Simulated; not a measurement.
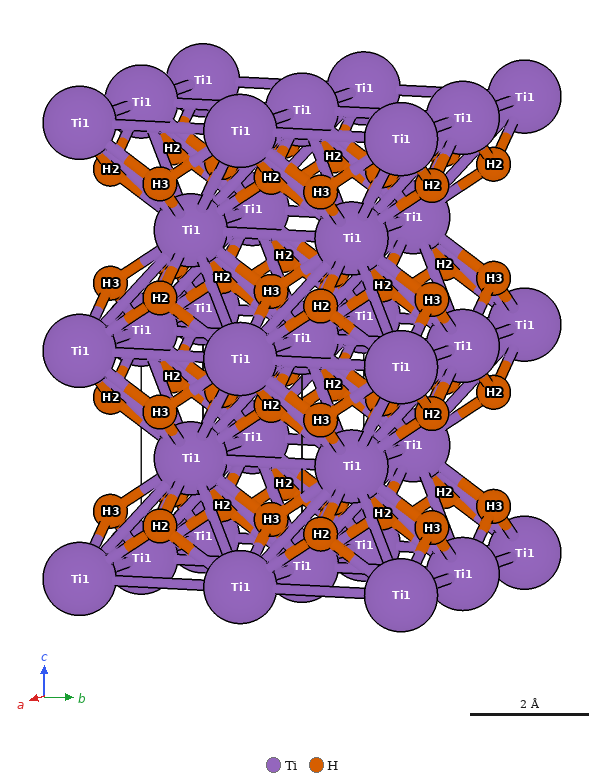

**Figure 1.** The input geometry of run 1 (ball-and-stick view of the cell 2 times as large as that of the calculation, set on its symmetry axes, repeated 2 × 2 × 2, seen slightly off an axis; atoms are numbered from 1 in the order of the input). An atom can appear more than once, as a periodic image.

# TiH2: a changed input and its effect

System: TiH2 (I4/mmm, 3 atoms in the cell).
Method of run 1: DFT PBEsol, scalar-relativistic, plane waves, PAW, no spin polarisation.

The structure derives from an entry of the Crystallography Open Database. Text and figures count atoms from 1; the logs count them from 0 in places.

**The input, run 1**
```yaml
crystal:
  lattice:
    - [-1.46878, 1.46878, 1.96282]
    - [1.46878, -1.46878, 1.96282]
    - [1.46878, 1.46878, -1.96282]
  atoms:
    - { symbol: Ti, position: [0.0, 0.0, 0.0] }
    - { symbol: H, position: [0.75, 0.25, 0.5] }
    - { symbol: H, position: [0.25, 0.75, 0.5] }
basis:
  ecutwfc: 420
kpoints:
  mp_grid: { grid: [20, 20, 20] }
hamiltonian:
  xc: pbesol
scf:
  occupations: { method: gaussian, width: 0.15 }
output:
  forces: true
  stress: true
  eigenvalues: true
```

Command:
```bash
dft run input.yaml --threads 1 --pin off --max-ram 2560MiB --backend cpu --events-out ev --progress --plain --runs-dir out
```

Hardware: 1 thread of Arm Neoverse V1, 24 GiB of memory available, shared host.

**Output, shortened to warnings, some set-up lines, iterations and results (run 1)**
```
Basis set: ecut = 420 eV, 323 PW (Γ), exchange–correlation on 40×40×40 points (8 copies of the dense FFT grid, shifted against one another)
Symmetry: 16 space group operations
k-points: 641 of 8000
Initial density: superposition of atomic densities (neutral atoms: chi_scale 0, normalization atom), corrected by the library's trained network
[...]
SCF iter   1: F=—  HF=-2506.417866 eV  |F-HF|=—  |Δ(HF+E_count)|=         —  Δρ=1.25e-2  dr2=1.60e-2  ethr=1.77e-3  ⟨swp⟩=4.3  Hψ=36441  notcnv=0
SCF iter   2: F=—  HF=-2506.412746 eV  |F-HF|=—  |Δ(HF+E_count)|=   5.12e-3  Δρ=4.51e-3  dr2=1.83e-3  ethr=1.14e-4  ⟨swp⟩=2.6  Hψ=16422  notcnv=0
SCF iter   3: F=—  HF=-2506.412362 eV  |F-HF|=—  |Δ(HF+E_count)|=   3.84e-4  Δρ=1.71e-3  dr2=3.05e-4  ethr=1.31e-5  ⟨swp⟩=2.0  Hψ=9036  notcnv=0
SCF iter   4: F=—  HF=-2506.412296 eV  |F-HF|=—  |Δ(HF+E_count)|=   6.67e-5  Δρ=3.15e-4  dr2=4.52e-6  ethr=2.18e-6  ⟨swp⟩=3.0  Hψ=11841  notcnv=0
SCF iter   5: F=—  HF=-2506.412294 eV  |F-HF|=—  |Δ(HF+E_count)|=   2.12e-6  Δρ=2.20e-5  dr2=3.92e-8  ethr=3.23e-8  ⟨swp⟩=1.8  Hψ=9425  notcnv=0
SCF iter   6: F=-2506.412294 eV  HF=-2506.412294 eV  |F-HF|=9.82e-11  |Δ(HF+E_count)|=  7.57e-10  Δρ=1.53e-6  dr2=2.47e-10  ethr=2.80e-10  ⟨swp⟩=2.1  Hψ=23820  notcnv=0
SCF 1 converged in 6 iterations: F = -2506.412294 eV  dr2 = 2.47e-10
SCF converged after 6 iterations
Free energy (F): -2506.412294 eV
Harris-Foulkes:  -2506.412294 eV  (|F-HF|=9.82e-11)
Internal energy: -2506.400325 eV  (E = F + TS)
E sigma→0 (E₀):  -2506.406309 eV
Entropy (-TS):   -0.011968 eV (-3.989 meV/atom)
Fermi energy:    15.677958 eV
--- Per-component energies (eV) ---
  E_band       = -120.438395
  E_kinetic    = 313.172075
  E_local      = -745.735517  (includes V_loc(G=0)·N_el)
  E_nonlocal   = 11.994746
  E_hartree    = 312.683277
  E_xc         = -119.784903
  E_vxc        = -151.781165  (∫ρ·V_xc dr)
  E_paw        = -1024.644829  (= ΣΔE_a)
  E_vpaw       = -173.451983  (= ΣTr[D̂ρ^β])
  E_aug_tail   = -0.002713  (compensation charges beyond the density's cutoff)
  E_ewald      = -1254.221846
  E_core_change = 0.139384  (= ΣΔE_core)
  E_smearing   = -0.011968  (= −TS)
  E_closure    = -0.000000  (closes the sum)
  Σ components = -2506.412294   (vs F -2506.412294, Δ=0.00e0)
--- Forces (eV/Å), atoms counted from 1 ---
  atom   1  Ti    -0.00000000     0.00000000     0.00000000
  atom   2  H      0.00000000    -0.00000000     0.00000000
  atom   3  H     -0.00000000    -0.00000000     0.00000000
  max |Σ_I F_I| component: 8.67e-19 eV/Å
--- Stress (GPa, compression-positive) ---
       50.183178       0.000000      -0.000000
        0.000000      50.183178       0.000000
       -0.000000       0.000000      45.153211
  P = ⅓ Tr σ = 48.5065 GPa (485.065 kbar)
```

For run 2 the input was changed thus:
```diff
-    - [-1.46878, 1.46878, 1.96282]
-    - [1.46878, -1.46878, 1.96282]
-    - [1.46878, 1.46878, -1.96282]
+    - [-1.53264, 1.53264, 1.96282]
+    - [1.53264, -1.53264, 1.96282]
+    - [1.53264, 1.53264, -1.96282]
```

Predict how the results change.

With the same functional and potentials, run 2 lies 114.6 meV per atom lower. The pressure goes from 48.51 to 23.82 GPa. The volume per atom goes from 5.65 to 6.15 Å³. The number of SCF iterations is the same. The plane waves at Γ go from 323 to 371.

**Output, shortened to warnings, some set-up lines, iterations and results (run 2)**
```
Basis set: ecut = 420 eV, 371 PW (Γ), exchange–correlation on 40×40×40 points (8 copies of the dense FFT grid, shifted against one another)
Symmetry: 16 space group operations
k-points: 641 of 8000
Initial density: superposition of atomic densities (neutral atoms: chi_scale 0, normalization atom), corrected by the library's trained network
[...]
SCF iter   1: F=—  HF=-2506.762120 eV  |F-HF|=—  |Δ(HF+E_count)|=         —  Δρ=1.19e-2  dr2=1.55e-2  ethr=1.77e-3  ⟨swp⟩=4.3  Hψ=36608  notcnv=0
SCF iter   2: F=—  HF=-2506.757859 eV  |F-HF|=—  |Δ(HF+E_count)|=   4.26e-3  Δρ=6.32e-3  dr2=4.70e-3  ethr=1.11e-4  ⟨swp⟩=1.5  Hψ=12579  notcnv=0
SCF iter   3: F=—  HF=-2506.756385 eV  |F-HF|=—  |Δ(HF+E_count)|=   1.47e-3  Δρ=1.74e-3  dr2=4.95e-4  ethr=3.36e-5  ⟨swp⟩=2.0  Hψ=8223  notcnv=0
SCF iter   4: F=—  HF=-2506.756222 eV  |F-HF|=—  |Δ(HF+E_count)|=   1.63e-4  Δρ=3.93e-4  dr2=2.19e-5  ethr=3.54e-6  ⟨swp⟩=2.2  Hψ=10768  notcnv=0
SCF iter   5: F=—  HF=-2506.756221 eV  |F-HF|=—  |Δ(HF+E_count)|=   1.67e-6  Δρ=7.55e-5  dr2=8.13e-7  ethr=1.57e-7  ⟨swp⟩=2.2  Hψ=10528  notcnv=0
SCF iter   6: F=-2506.756221 eV  HF=-2506.756221 eV  |F-HF|=4.34e-9  |Δ(HF+E_count)|=   1.36e-8  Δρ=7.51e-6  dr2=8.31e-9  ethr=7.14e-10  ⟨swp⟩=5.5  Hψ=32880  notcnv=0
SCF 1 converged in 6 iterations: F = -2506.756221 eV  dr2 = 8.31e-9
SCF converged after 6 iterations
Free energy (F): -2506.756221 eV
Harris-Foulkes:  -2506.756221 eV  (|F-HF|=4.34e-9)
Internal energy: -2506.747709 eV  (E = F + TS)
E sigma→0 (E₀):  -2506.751965 eV
Entropy (-TS):   -0.008512 eV (-2.837 meV/atom)
Fermi energy:    14.281892 eV
--- Per-component energies (eV) ---
  E_band       = -140.101657
  E_kinetic    = 308.698772
  E_local      = -792.634582  (includes V_loc(G=0)·N_el)
  E_nonlocal   = 11.724672
  E_hartree    = 327.353576
  E_xc         = -118.433360
  E_vxc        = -149.984005  (∫ρ·V_xc dr)
  E_paw        = -1024.084898  (= ΣΔE_a)
  E_vpaw       = -172.608038  (= ΣTr[D̂ρ^β])
  E_aug_tail   = -0.002635  (compensation charges beyond the density's cutoff)
  E_ewald      = -1219.508638
  E_core_change = 0.139384  (= ΣΔE_core)
  E_smearing   = -0.008512  (= −TS)
  E_closure    = -0.000000  (closes the sum)
  Σ components = -2506.756221   (vs F -2506.756221, Δ=0.00e0)
--- Forces (eV/Å), atoms counted from 1 ---
  atom   1  Ti    -0.00000000     0.00000000    -0.00000000
  atom   2  H      0.00000000    -0.00000000     0.00000000
  atom   3  H      0.00000000    -0.00000000     0.00000000
  max |Σ_I F_I| component: 1.30e-18 eV/Å
--- Stress (GPa, compression-positive) ---
       24.331621       0.000000       0.000000
        0.000000      24.331621       0.000000
        0.000000       0.000000      22.793264
  P = ⅓ Tr σ = 23.8188 GPa (238.188 kbar)
```

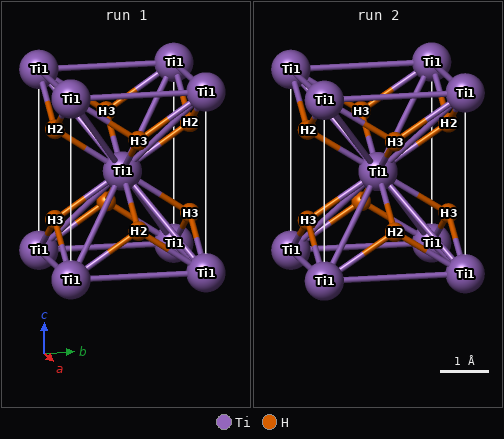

**Figure 2.** The two input geometries at one scale (ball-and-stick view of the cell 2 times as large as that of the calculation, set on its symmetry axes, seen slightly off an axis). No atom moves by more than 0.005 Å relative to the cell. Cell: a = b 2.938 → 3.065 Å (+4.3 %), c stays at 3.926 Å. Volume +8.9 %. Among the contacts that change: Ti1–Ti1 2.938 → 3.065 Å, Ti1–H2 1.766 → 1.820 Å.

**The two runs side by side**

| quantity | run 1 | run 2 |
| --- | --- | --- |
| outcome | converged | converged |
| free energy per atom (eV) | −835.4708 | −835.5854 |
| energy per atom, smearing taken to zero (eV) | −835.4688 | −835.5840 |
| gap on the mesh (eV) | 0.00 | 0.00 |
| pressure (GPa) | 48.51 | 23.82 |
| volume per atom (Å³) | 5.65 | 6.15 |
| largest force (eV/Å) | 0.000 | 0.000 |
| SCF iterations | 6 | 6 |
| irreducible k-points | 641 | 641 |
| plane waves at Γ | 323 | 371 |
| wall time (shared host) | 9.8 s | 8.2 s |

For run 1: The cell is under a pressure of 49 GPa at this level, so it is not at its equilibrium volume. For run 2: The cell is under a pressure of 24 GPa at this level, so it is not at its equilibrium volume.
